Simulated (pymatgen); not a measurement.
# From powder lines to a crystal structure

Copper, with a density of 8.93 g/cm³, gives this powder pattern with Cu Kα radiation (1.5418 Å). What is its structure?

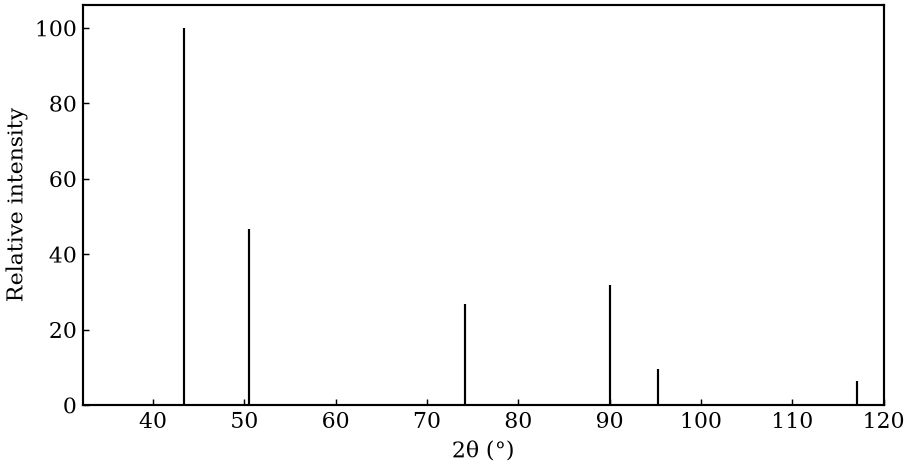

## Solution

1. With Cu Kα radiation (1.5418 Å) the first six lines stand at 2θ = 43.35°, 50.49°, 74.20°, 90.03°, 95.25° and 117.08°. Their sin² θ stand to each other as 3, 4, 8, 11, 12 and 16, sums of three squares. Only lines with all indices odd or all even occur, so the lattice is face-centred cubic, with a = 3.615 Å.
2. An atom weighs 63.5 g/mol. With the density of 8.93 g/cm³ the cell holds ρa³N_A/M = 4.00 of them, so four.
3. Four atoms a cell is one on each lattice point, so nothing is left to place.

Copper is face-centred cubic, space group Fm3̄m, a = 3.615 Å. Each atom has twelve neighbours at a/√2 = 2.56 Å. (The pattern is a simulation.)

Measured cost: 2.9 s on 1 thread of Arm Neoverse N1, shared host (pymatgen, X-ray powder pattern, Cu).
